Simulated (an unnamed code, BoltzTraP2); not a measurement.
**Strain and the band edges of HfO2**

What does a small strain do to the gap and valleys of HfO2?

Calculated with the unnamed code; DFT LDA, scalar-relativistic, plane waves, PAW.

### 1. The structure

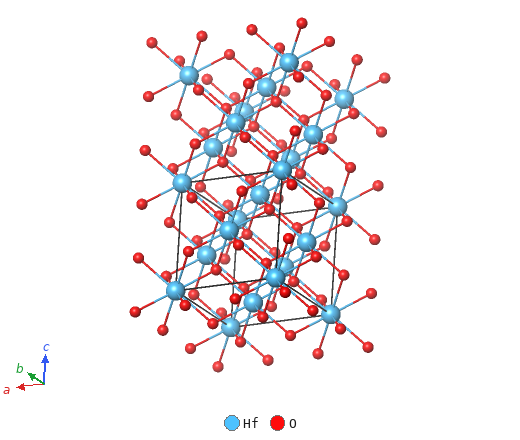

Start, viewed from a free direction; hafnium blue, oxygen red. 1×1×2 cells are drawn. This picture shows the conventional cell, with its axes. Some periodic images of atoms are drawn too.

### 2. The cell as tabulated

The cell keeps its given size, so that the results do not carry the functional's error in volume. The pressure of -17 GPa is far more than such an error explains, so the entry or the level fits this crystal badly. Symmetry or small forces leave the ions in place.

Input file input.yaml:

```yaml
crystal:
  lattice:
    - [0.0, 2.5575, 2.5575]
    - [2.5575, 0.0, 2.5575]
    - [2.5575, 2.5575, 0.0]
  atoms:
    - { symbol: Hf, position: [0.0, 0.0, 0.0] }
    - { symbol: O, position: [0.25, 0.25, 0.25] }
    - { symbol: O, position: [0.75, 0.75, 0.75] }
kpoints:
  mp_grid: { grid: [8, 8, 8] }
hamiltonian:
  xc: lda
scf:
  occupations: { method: gaussian, width: 0.02 }
output:
  forces: true
  stress: true
  eigenvalues: true
  populations: true
  write_density: true
  write_potential: true
  elf: true
  volumetric_format: npy
```

Run with:

```console
dft run input.yaml --threads 2 --pin off --max-ram 5120MiB --backend cpu --events-out ev --progress --plain --runs-dir out
```

Numbers of over 12 decimals in the logs are rounded to 6 here.

Log:

```text
Engine: dft, aarch64-unknown-linux-gnu
Pseudopotentials: kind: paw
Pseudopotential: Hf, paw, valence charge 26, recommended cutoff 420 eV (normal), Hf.paw
Pseudopotential: O, paw, valence charge 6, recommended cutoff 420 eV (normal), O.paw
Functional definition: SPW92
  exchange = slater_x
  correlation = pw_c
Crystal: 3 atoms, lattice volume = 33.456 Å³
Basis set: ecut = 420 eV, 645 PW (Γ)
[...]
k-point 1: bands = [... 15 lower, 10.2520, 14.0425, 14.2221, 14.2221, 19.0328, 19.0328, 21.1390, 24.4810]
  k-point 2: bands = [... 15 lower, 11.2148, 13.1254, 13.7035, 13.7035, 19.4519, 19.4519, 21.8177, 23.9350]
  k-point 28: bands = [... 15 lower, 12.5616, 12.5616, 13.6983, 14.9185, 19.6648, 19.9717, 21.9073, 21.9073]
--- Löwdin populations: 3 sites ---
  site symbol       q [e]
     0     Hf     24.5780
     1      O      6.6609
     2      O      6.6609
  spilling = 0.002636 (of n_electrons = 38.000000)
[key lines of the parts left out:]
SCF converged after 7 iterations
Free energy (F): -16592.865878 eV
Fermi energy:    16.873440 eV
P = ⅓ Tr σ = -16.5481 GPa (-165.481 kbar)
```

It took 0.96 s on 2 threads of Arm Neoverse V2, shared host; peak memory 0.3 GiB.

Numbers from this step:

```yaml
free_energy: -16592.8659 eV
pressure: -16.55 GPa
energy_per_atom: -5530.9553 eV
volume_per_atom: 11.15 Å³
vbm_k: 0, -0.5, -0.5
cbm_k: 0, -0.5, -0.5
gap_on_the_ground_state_mesh: 3.505 eV
direct_gap_on_the_ground_state_mesh: 3.505 eV
```

At this level the gap is 3.50 eV on the k-mesh of the self-consistent run, which can miss the band edges.

### 3. Effective masses

Central differences along 13 directions give the curvature at each extremum. Two step lengths are used, which the caption names.

input.yaml, the sections that differ from step 2:

```yaml
scf:
  occupations: { method: gaussian, width: 0.01 }
  n_extra_bands: 9
output:
  eigenvalues: true
  eigenstates:
    kpoints:
      - [0.0, -0.5, -0.5]
      - [0.0, -0.49674369, -0.49674369]
      - [0.00325631, -0.5, -0.49674369]
      - [0.00325631, -0.49674369, -0.5]
      - [0.002302559, -0.497697441, -0.495394882]
      - [-0.002302559, -0.497697441, -0.5]
      - [0.002302559, -0.495394882, -0.497697441]
      - [-0.002302559, -0.5, -0.497697441]
      [... 257 more points cut here ...]
checkpoint:
  read: start.run
  write: ck
  compress: false
  write_wavefunctions: false
  write_every: 100000
# crystal, kpoints, hamiltonian: as in step 2
```

Log:

```text
[...]
Crystal: 3 atoms, lattice volume = 33.456 Å³
Basis set: ecut = 420 eV, 645 PW (Γ)
Bands: 28, of which v1, the nominal top of the filled ones, is band 19 counted from 1 (18 counted from 0)
Symmetry: 48 space group operations
[...]
k-points: 29 of 512
[...]
--- Band table (eV; the first three rows and the last of 29) ---
  k-point 0: bands = [... 15 lower, 9.8335, 14.5082, 14.5082, 14.5082, 18.7492, 18.7492, 20.5270, 25.1616, ... 5 higher]
  k-point 1: bands = [... 15 lower, 10.2520, 14.0426, 14.2221, 14.2221, 19.0328, 19.0328, 21.1390, 24.4810, ... 5 higher]
  k-point 2: bands = [... 15 lower, 11.2148, 13.1254, 13.7035, 13.7035, 19.4518, 19.4518, 21.8177, 23.9350, ... 5 higher]
  k-point 28: bands = [... 15 lower, 12.5616, 12.5616, 13.6983, 14.9185, 19.6647, 19.9716, 21.9073, 21.9073, ... 5 higher]
[key lines of the parts left out:]
SCF converged after 2 iterations
Free energy (F): -16592.865878 eV
Fermi energy:    16.873438 eV
```

Run time: 3.7 s. Hardware: 2 threads; peak memory 0.35 GiB.

Numbers from this step:

```
gap                             : 3.505 eV
least direct gap at the extrema : 3.505 eV
```

Principal masses from central differences at 0.008 and 0.03 1/Å; none where several bands meet, where no mass tensor could be fitted or where the gap at the point is too small for a parabola. Band extrema:

```tsv
band	point	k1	k2	k3	valleys in the zone	degeneracy	E - E_VBM (eV)	direct gap there (eV)	m1 (m_e)	m2 (m_e)	m3 (m_e)	DOS mass of one valley (m_e)	conductivity mass (m_e)	non-parabolicity (1/eV)
conduction	X	0	-0.5	-0.5	3	1	3.505	3.505	0.709	0.709	1.18	0.839	0.817	-
conduction	Γ	0	0	0	1	2	3.628	4.241	-	-	-	-	-	-
conduction	Γ-K 0.68	0	0.2553	-0.2553	12	1	4.066	4.823	1.02	1.84	2.81	1.74	1.59	-
valence	X	0	-0.5	-0.5	3	1	0	3.505	0.284	3.15	3.15	1.41	0.722	-
valence	Γ-K 0.33	0	0.1241	-0.1241	12	1	-0.5843	4.583	0.264	2.73	23.8	2.58	0.716	-
```

The refined gap is 3.505 eV, within a few meV of the value on the ground-state mesh. Spin–orbit coupling is left out, and with these heavy atoms it can move the edges and change the masses.

### 4. Strained cell: uniform, +0.5 %

Uniform scaling of the cell gives the volume potentials and the stiffness against it.

The cell differs from the one that the last finished run ended in (a 3.617 → 3.635 Å, b 3.617 → 3.635 Å, c 3.617 → 3.635 Å).

Input file input.yaml:

```yaml
crystal:
  lattice:
    - [0.0, 2.5702875, 2.5702875]
    - [2.5702875, 0.0, 2.5702875]
    - [2.5702875, 2.5702875, 0.0]
  atoms:
    - { symbol: Hf, position: [0.0, 0.0, 0.0] }
    - { symbol: O, position: [0.25, 0.25, 0.25] }
    - { symbol: O, position: [0.75, 0.75, 0.75] }
kpoints:
  mp_grid: { grid: [6, 6, 6] }
hamiltonian:
  xc: lda
scf:
  occupations: { method: gaussian, width: 0.01 }
  n_extra_bands: 7
output:
  forces: true
  stress: true
  eigenvalues: true
  eigenstates:
    kpoints:
      - [0.0, 0.5, 0.5]
      - [0.5, 0.0, 0.5]
      - [0.5, 0.5, 0.0]
      - [0.0, 0.0, 0.0]
      - [0.0, -0.255331566, 0.255331566]
      - [-0.255331566, 0.0, 0.255331566]
      - [-0.255331566, 0.255331566, 0.0]
      - [-0.255331566, 0.489336868, -0.255331566]
      - [-0.255331566, -0.255331566, 0.489336868]
      - [0.489336868, -0.255331566, -0.255331566]
      - [0.0, 0.5, 0.5]
      - [0.5, 0.0, 0.5]
      - [0.5, 0.5, 0.0]
  write_potential: true
  volumetric_format: npy
```

Log:

```text
[...]
Crystal: 3 atoms, lattice volume = 33.961 Å³
Basis set: ecut = 420 eV, 645 PW (Γ)
Bands: 26, of which v1, the nominal top of the filled ones, is band 19 counted from 1 (18 counted from 0)
Symmetry: 48 space group operations
[...]
k-points: 16 of 216
[...]
k-point 0: bands = [... 15 lower, 9.6295, 14.2196, 14.2196, 14.2196, 18.4204, 18.4204, 20.1150, 24.6874, ... 3 higher]
  k-point 1: bands = [... 15 lower, 10.3160, 13.4635, 13.7686, 13.7686, 18.8497, 18.8497, 21.0703, 23.6927, ... 3 higher]
  k-point 2: bands = [... 15 lower, 11.5911, 12.2843, 13.1773, 13.1773, 19.1893, 19.1893, 21.2857, 23.7961, ... 3 higher]
  k-point 15: bands = [... 15 lower, 11.8454, 12.7796, 13.3894, 14.6779, 18.9583, 19.8034, 21.2227, 21.8835, ... 3 higher]
[key lines of the parts left out:]
SCF converged after 7 iterations
Free energy (F): -16592.809207 eV
Fermi energy:    16.559489 eV
P = ⅓ Tr σ = -19.5824 GPa (-195.824 kbar)
```

Run time: 0.86 s. Hardware: 2 threads; peak memory 0.28 GiB; 1.4 s of CPU time.

A gap read on the k-mesh alone can miss the band edges.

From the run's Fermi level; bands 1 to 19 are filled. Levels at the listed points:

```tsv
k1	k2	k3	band 17 (eV)	band 18 (eV)	band 19 (eV)	band 20 (eV)	band 21 (eV)	band 22 (eV)
0	0.5	0.5	-3.267	-3.267	-1.734	1.734	3.388	4.484
0.5	0	0.5	-3.267	-3.267	-1.734	1.734	3.388	4.484
0.5	0.5	0	-3.267	-3.267	-1.734	1.734	3.388	4.484
0	0	0	-2.34	-2.34	-2.34	1.861	1.861	3.556
0	-0.2553	0.2553	-4.515	-3.693	-2.486	2.29	3.172	5.166
-0.2553	0	0.2553	-4.515	-3.693	-2.486	2.29	3.172	5.166
-0.2553	0.2553	0	-4.515	-3.693	-2.486	2.29	3.172	5.166
-0.2553	0.4893	-0.2553	-4.515	-3.693	-2.486	2.29	3.172	5.166
-0.2553	-0.2553	0.4893	-4.515	-3.693	-2.486	2.29	3.172	5.166
0.4893	-0.2553	-0.2553	-4.515	-3.693	-2.486	2.29	3.172	5.166
0	0.5	0.5	-3.267	-3.267	-1.734	1.734	3.388	4.484
0.5	0	0.5	-3.267	-3.267	-1.734	1.734	3.388	4.484
0.5	0.5	0	-3.267	-3.267	-1.734	1.734	3.388	4.484
```

The pressure is -19.58 GPa.

### 5. Strained cell: uniform, -0.5 %

The opposite sign, so that central differences cancel the even orders.

The cell differs from the one that the last finished run ended in (a 3.635 → 3.599 Å, b 3.635 → 3.599 Å, c 3.635 → 3.599 Å).

input.yaml, as its differences from that of step 4:

```diff
@@ -2,5 +2,5 @@
   lattice:
-    - [0.0, 2.5702875, 2.5702875]
-    - [2.5702875, 0.0, 2.5702875]
-    - [2.5702875, 2.5702875, 0.0]
+    - [0.0, 2.5447125, 2.5447125]
+    - [2.5447125, 0.0, 2.5447125]
+    - [2.5447125, 2.5447125, 0.0]
   atoms:
```

Log:

```text
[...]
Crystal: 3 atoms, lattice volume = 32.957 Å³
Basis set: ecut = 420 eV, 645 PW (Γ)
Bands: 26, of which v1, the nominal top of the filled ones, is band 19 counted from 1 (18 counted from 0)
Symmetry: 48 space group operations
[...]
k-points: 16 of 216
[...]
k-point 0: bands = [... 15 lower, 10.0413, 14.8025, 14.8025, 14.8025, 19.0832, 19.0832, 20.9456, 25.6449, ... 3 higher]
  k-point 1: bands = [... 15 lower, 10.7706, 14.0445, 14.3331, 14.3331, 19.5400, 19.5400, 21.8897, 24.5962, ... 3 higher]
  k-point 2: bands = [... 15 lower, 12.1088, 12.8463, 13.7324, 13.7324, 19.8982, 19.8982, 22.0721, 24.6989, ... 3 higher]
  k-point 15: bands = [... 15 lower, 12.3743, 13.3151, 13.9360, 15.2706, 19.6533, 20.5422, 22.0762, 22.7328, ... 3 higher]
[key lines of the parts left out:]
SCF converged after 7 iterations
Free energy (F): -16592.912976 eV
Fermi energy:    17.193243 eV
P = ⅓ Tr σ = -13.2829 GPa (-132.829 kbar)
```

Elapsed: 0.83 s, on 2 threads; peak memory 0.28 GiB.

From the run's Fermi level; bands 1 to 19 are filled. Levels at the listed points:

```tsv
k1	k2	k3	band 17 (eV)	band 18 (eV)	band 19 (eV)	band 20 (eV)	band 21 (eV)	band 22 (eV)
0	0.5	0.5	-3.357	-3.357	-1.77	1.77	3.501	4.71
0.5	0	0.5	-3.357	-3.357	-1.77	1.77	3.501	4.71
0.5	0.5	0	-3.357	-3.357	-1.77	1.77	3.501	4.71
0	0	0	-2.391	-2.391	-2.391	1.89	1.89	3.752
0	-0.2553	0.2553	-4.634	-3.772	-2.533	2.337	3.278	5.352
-0.2553	0	0.2553	-4.634	-3.772	-2.533	2.337	3.278	5.352
-0.2553	0.2553	0	-4.634	-3.772	-2.533	2.337	3.278	5.352
-0.2553	0.4893	-0.2553	-4.634	-3.772	-2.533	2.337	3.278	5.352
-0.2553	-0.2553	0.4893	-4.634	-3.772	-2.533	2.337	3.278	5.352
0.4893	-0.2553	-0.2553	-4.634	-3.772	-2.533	2.337	3.278	5.352
0	0.5	0.5	-3.357	-3.357	-1.77	1.77	3.501	4.71
0.5	0	0.5	-3.357	-3.357	-1.77	1.77	3.501	4.71
0.5	0.5	0	-3.357	-3.357	-1.77	1.77	3.501	4.71
```

The pressure is -13.28 GPa.

The run ends at a pressure of -13.28 GPa.

### 6. Strained cell: along z, +0.5 %

A stretch along z lowers the symmetry: it can split degenerate edges and shift valleys on the z axis against those on x and y.

The cell differs from the one that the last finished run ended in (a 3.599 → 3.626 Å, b 3.599 → 3.626 Å, c 3.599 → 3.617 Å).

input.yaml, as its differences from that of step 5:

```diff
@@ -2,5 +2,5 @@
   lattice:
-    - [0.0, 2.5447125, 2.5447125]
-    - [2.5447125, 0.0, 2.5447125]
-    - [2.5447125, 2.5447125, 0.0]
+    - [0.0, 2.5575, 2.5702875]
+    - [2.5575, 0.0, 2.5702875]
+    - [2.5575, 2.5575, 0.0]
   atoms:
```

Log:

```text
[...]
Crystal: 3 atoms, lattice volume = 33.624 Å³
Basis set: ecut = 420 eV, 645 PW (Γ)
Bands: 26, of which v1, the nominal top of the filled ones, is band 19 counted from 1 (18 counted from 0)
Symmetry: 16 space group operations
[...]
k-points: 30 of 216
[...]
k-point 0: bands = [... 15 lower, 9.7692, 14.3689, 14.4332, 14.4332, 18.6124, 18.6646, 20.3907, 24.9971, ... 3 higher]
  k-point 1: bands = [... 15 lower, 10.4659, 13.6522, 13.9384, 13.9736, 19.0584, 19.0955, 21.3419, 23.9903, ... 3 higher]
  k-point 2: bands = [... 15 lower, 11.7618, 12.4690, 13.3497, 13.3701, 19.4226, 19.4231, 21.5457, 24.0931, ... 3 higher]
  k-point 29: bands = [... 15 lower, 11.5969, 13.4866, 13.4866, 14.9886, 18.5153, 20.1935, 21.2773, 22.8130, ... 3 higher]
[key lines of the parts left out:]
SCF converged after 7 iterations
Free energy (F): -16592.847275 eV
Fermi energy:    16.776254 eV
P = ⅓ Tr σ = -17.5811 GPa (-175.811 kbar)
```

Elapsed: 1.2 s, on 2 threads; peak memory 0.29 GiB; 2.1 s of CPU time.

From the run's Fermi level; bands 1 to 19 are filled. Levels at the listed points:

```tsv
k1	k2	k3	band 17 (eV)	band 18 (eV)	band 19 (eV)	band 20 (eV)	band 21 (eV)	band 22 (eV)
0	0.5	0.5	-3.355	-3.269	-1.737	1.737	3.418	4.575
0.5	0	0.5	-3.355	-3.269	-1.737	1.737	3.418	4.575
0.5	0.5	0	-3.29	-3.29	-1.788	1.739	3.417	4.501
0	0	0	-2.407	-2.343	-2.343	1.836	1.888	3.615
0	-0.2553	0.2553	-4.569	-3.723	-2.491	2.284	3.201	5.243
-0.2553	0	0.2553	-4.569	-3.723	-2.491	2.284	3.201	5.243
-0.2553	0.2553	0	-4.551	-3.733	-2.547	2.326	3.194	5.173
-0.2553	0.4893	-0.2553	-4.569	-3.723	-2.491	2.284	3.201	5.243
-0.2553	-0.2553	0.4893	-4.551	-3.733	-2.547	2.326	3.194	5.173
0.4893	-0.2553	-0.2553	-4.569	-3.723	-2.491	2.284	3.201	5.243
0	0.5	0.5	-3.355	-3.269	-1.737	1.737	3.418	4.575
0.5	0	0.5	-3.355	-3.269	-1.737	1.737	3.418	4.575
0.5	0.5	0	-3.29	-3.29	-1.788	1.739	3.417	4.501
```

The run ends at a pressure of -17.58 GPa.

### 7. Strained cell: along z, -0.5 %

The same strain reversed: the difference of the two runs gives the linear term.

The cell differs from the one that the last finished run ended in (a 3.626 → 3.608 Å, b 3.626 → 3.608 Å, γ 59.8 → 60.2°).

input.yaml, as its differences from that of step 6:

```diff
@@ -2,4 +2,4 @@
   lattice:
-    - [0.0, 2.5575, 2.5702875]
-    - [2.5575, 0.0, 2.5702875]
+    - [0.0, 2.5575, 2.5447125]
+    - [2.5575, 0.0, 2.5447125]
     - [2.5575, 2.5575, 0.0]
```

Log:

```text
[...]
Crystal: 3 atoms, lattice volume = 33.289 Å³
Basis set: ecut = 420 eV, 645 PW (Γ)
Bands: 26, of which v1, the nominal top of the filled ones, is band 19 counted from 1 (18 counted from 0)
Symmetry: 16 space group operations
[...]
k-points: 30 of 216
[...]
k-point 0: bands = [... 15 lower, 9.9048, 14.5842, 14.5842, 14.6496, 18.8342, 18.8846, 20.6676, 25.3191, ... 3 higher]
  k-point 1: bands = [... 15 lower, 10.6174, 13.8461, 14.1240, 14.1644, 19.2891, 19.3250, 21.6150, 24.2915, ... 3 higher]
  k-point 2: bands = [... 15 lower, 11.9342, 12.6561, 13.5339, 13.5550, 19.6586, 19.6596, 21.8077, 24.3960, ... 3 higher]
  k-point 29: bands = [... 15 lower, 11.7645, 13.6377, 13.6377, 15.2558, 18.7371, 20.4422, 21.6630, 23.1370, ... 3 higher]
[key lines of the parts left out:]
SCF converged after 7 iterations
Free energy (F): -16592.881951 eV
Fermi energy:    16.996409 eV
P = ⅓ Tr σ = -15.4842 GPa (-154.842 kbar)
```

Wall time 1.1 s (2 threads); peak memory 0.29 GiB.

From the run's Fermi level; bands 1 to 19 are filled. Levels at the listed points:

```tsv
k1	k2	k3	band 17 (eV)	band 18 (eV)	band 19 (eV)	band 20 (eV)	band 21 (eV)	band 22 (eV)
0	0.5	0.5	-3.38	-3.292	-1.792	1.741	3.447	4.591
0.5	0	0.5	-3.38	-3.292	-1.792	1.741	3.447	4.591
0.5	0.5	0	-3.359	-3.359	-1.741	1.741	3.446	4.667
0	0	0	-2.412	-2.412	-2.347	1.838	1.888	3.671
0	-0.2553	0.2553	-4.606	-3.765	-2.554	2.318	3.223	5.249
-0.2553	0	0.2553	-4.606	-3.765	-2.554	2.318	3.223	5.249
-0.2553	0.2553	0	-4.624	-3.755	-2.495	2.276	3.229	5.32
-0.2553	0.4893	-0.2553	-4.606	-3.765	-2.554	2.318	3.223	5.249
-0.2553	-0.2553	0.4893	-4.624	-3.755	-2.495	2.276	3.229	5.32
0.4893	-0.2553	-0.2553	-4.606	-3.765	-2.554	2.318	3.223	5.249
0	0.5	0.5	-3.38	-3.292	-1.792	1.741	3.447	4.591
0.5	0	0.5	-3.38	-3.292	-1.792	1.741	3.447	4.591
0.5	0.5	0	-3.359	-3.359	-1.741	1.741	3.446	4.667
```

The run ends at a pressure of -15.48 GPa.

### 8. Strained cell: shear along [111], +0.5 %

A shear along [111] gives the trigonal potential and C44. The ions follow it, since the sublattices can shift against each other.

The cell differs from the one that the last finished run ended in (a 3.608 → 3.635 Å, b 3.608 → 3.635 Å, c 3.617 → 3.635 Å, α 59.9 → 59.3°, β 59.9 → 59.3°, γ 60.2 → 59.3°).

input.yaml, as its differences from that of step 7:

```diff
@@ -2,5 +2,5 @@
   lattice:
-    - [0.0, 2.5575, 2.5447125]
-    - [2.5575, 0.0, 2.5447125]
-    - [2.5575, 2.5575, 0.0]
+    - [0.025575, 2.5702875, 2.5702875]
+    - [2.5702875, 0.025575, 2.5702875]
+    - [2.5702875, 2.5702875, 0.025575]
   atoms:
@@ -37 +37,5 @@
   volumetric_format: npy
+relax:
+  adjacent_minimum: "off"
+  f_tol: 0.002
+  max_steps: 30
```

Log:

```text
[...]
k-point 31: bands = [... 15 lower, 12.0563, 12.4155, 13.3037, 13.3037, 19.4289, 19.4289, 21.6676, 23.7782, ... 3 higher]
--- Relaxed structure (3 steps of the walk, 3 accepted, 0 SCFs on fresh bases) ---
  F+E_penalty+E_count = -16592.86452677 eV   max|allowed force component| = 1.205e-5 eV/Å
  atoms:
    - { symbol: Hf, position: [0, 0, 0] }
    - { symbol: O, position: [0.249466, 0.249466, 0.249466] }
    - { symbol: O, position: [0.750534, 0.750534, 0.750534] }
[key lines of the parts left out:]
SCF converged after 4 iterations
Free energy (F): -16592.864527 eV
Fermi energy:    16.874496 eV
P = ⅓ Tr σ = -16.5023 GPa (-165.023 kbar)
```

It took 2.6 s on 2 threads; peak memory 0.31 GiB; 4.8 s of CPU time.

From the run's Fermi level; bands 1 to 19 are filled. Levels at the listed points:

```tsv
k1	k2	k3	band 17 (eV)	band 18 (eV)	band 19 (eV)	band 20 (eV)	band 21 (eV)	band 22 (eV)
0	0.5	0.5	-3.365	-3.261	-1.753	1.753	3.447	4.585
0.5	0	0.5	-3.365	-3.261	-1.753	1.753	3.447	4.585
0.5	0.5	0	-3.365	-3.261	-1.753	1.753	3.447	4.585
0	0	0	-2.375	-2.375	-2.346	1.877	1.877	3.654
0	-0.2553	0.2553	-4.604	-3.724	-2.53	2.352	3.211	5.271
-0.2553	0	0.2553	-4.604	-3.724	-2.53	2.352	3.211	5.271
-0.2553	0.2553	0	-4.604	-3.724	-2.53	2.352	3.211	5.271
-0.2553	0.4893	-0.2553	-4.545	-3.741	-2.491	2.28	3.24	5.241
-0.2553	-0.2553	0.4893	-4.545	-3.741	-2.491	2.28	3.24	5.241
0.4893	-0.2553	-0.2553	-4.545	-3.741	-2.491	2.28	3.24	5.241
0	0.5	0.5	-3.365	-3.261	-1.753	1.753	3.447	4.585
0.5	0	0.5	-3.365	-3.261	-1.753	1.753	3.447	4.585
0.5	0.5	0	-3.365	-3.261	-1.753	1.753	3.447	4.585
```

(Part 1 of 2 ends here.)

[Launcher and loader lines and one remark on files are left out of these logs.]

[Logs are printed without paths, hosts, clocks, repeated set-up lines and the standing remarks that a program may print on its own settings, such as how far it seeks lower states.]

[Hosts, paths, dates, database ids (printed as entryN), source tags and the programs' standing remarks are cut or masked in the printed files.]
